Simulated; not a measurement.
# Charge states of O_P in BP

O on a P site (O_P) in BP (F4̄3m), in a supercell of 54 atoms, by r²SCAN. Formation energies are given with chemical potentials of the pure elements. For P that is the P-rich limit. Other conditions shift all charge states alike, by an amount that depends on the compounds of O too. Each straight piece belongs to one charge state, whose charge is the slope; dots mark the transition levels.

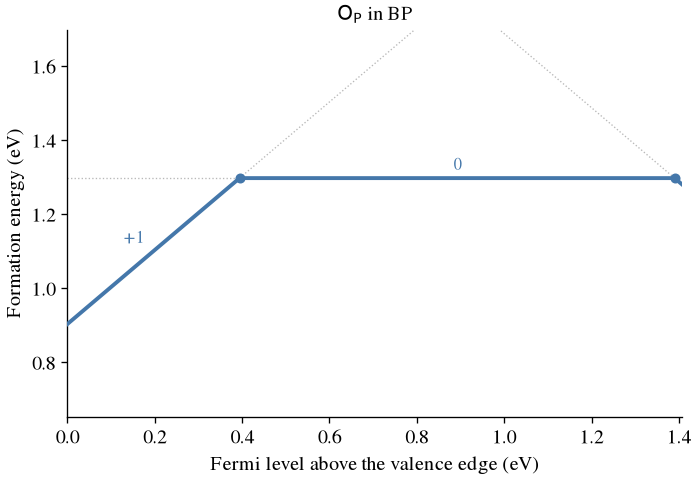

From the valence edge to the conduction edge the lowest charge state goes +1 → 0 → −1. The transition levels are ε(+1/0) = 0.39 eV and ε(0/−1) = 1.39 eV above the valence edge. ε(0/−1) lies so close to a band edge that a cell of 54 atoms can't tell it from a shallow level.

Charge states from +1 to −1 were run. Charged states carry corrections for the periodic images and the potential's zero, of up to 0.46 eV. The gap is 1.41 eV in r²SCAN, as a rule still less than the measured one. The chemical potential of O is that of the pure element; where a compound with the host's elements holds it more firmly, the true limit is lower, which raises all these energies alike and leaves the levels alone.

Values given without a source come from calculations.

Measured cost of this study's runs, whether or not they are used above, all on 4 threads of Arm Neoverse V1, shared host:

| run | level | formula | atoms | charge | k-mesh | cutoff | runs | wall time |
| --- | --- | --- | --- | --- | --- | --- | --- | --- |
| relaxation of atoms | r2SCAN | B27P26O | 54 | -1 | 2×2×2 | 500 eV | 1 | 3.4 min |
| relaxation of atoms | r2SCAN, spin-polarised | B27P26O | 54 | 0 | 2×2×2 | 500 eV | 1 | 9 min |
| relaxation of atoms | r2SCAN | B27P26O | 54 | +1 | 2×2×2 | 500 eV | 1 | 5.9 min |
| relaxation of atoms | r2SCAN, spin-polarised | B27P26O | 54 | -1 | 2×2×2 | 500 eV | 1 | 15 min |
| relaxation of atoms | r2SCAN, spin-polarised | B27P26O | 54 | +1 | 2×2×2 | 500 eV | 1 | 12 min |
| relaxation of atoms | r2SCAN | BP | 2 | 0 | 6×6×6 | 500 eV | 1 | 1.2 s |
| SCF, from a saved state | r2SCAN | B27P26O | 54 | -1 | 2×2×2 | 500 eV | 1 | 27 s |
| SCF, from a saved state | r2SCAN, spin-polarised | B27P26O | 54 | 0 | 2×2×2 | 500 eV | 4 | 73 s to 2.1 min each |
| SCF and fields at the nuclei, from a saved state | r2SCAN, spin-polarised | B27P26O | 54 | 0 | 2×2×2 | 500 eV | 1 | 62 s |
| SCF, from a saved state | r2SCAN | B27P26O | 54 | +1 | 2×2×2 | 500 eV | 1 | 26 s |
| SCF and fields at the nuclei, from a saved state | r2SCAN, spin-polarised | B27P26O | 54 | -1 | 2×2×2 | 500 eV | 1 | 62 s |
| SCF and fields at the nuclei, from a saved state | r2SCAN, spin-polarised | B27P26O | 54 | +1 | 2×2×2 | 500 eV | 1 | 63 s |
| SCF and bands | r2SCAN | BP | 2 | 0 | 6×6×6 | 500 eV | 1 | 2.1 s |
| place-levels (post-processing) | r2SCAN | B27P26O | 54 | 0 | – | – | 1 | 0.7 s |

Each time is that of one step. Some steps read the files of earlier runs, which need not all be listed here.
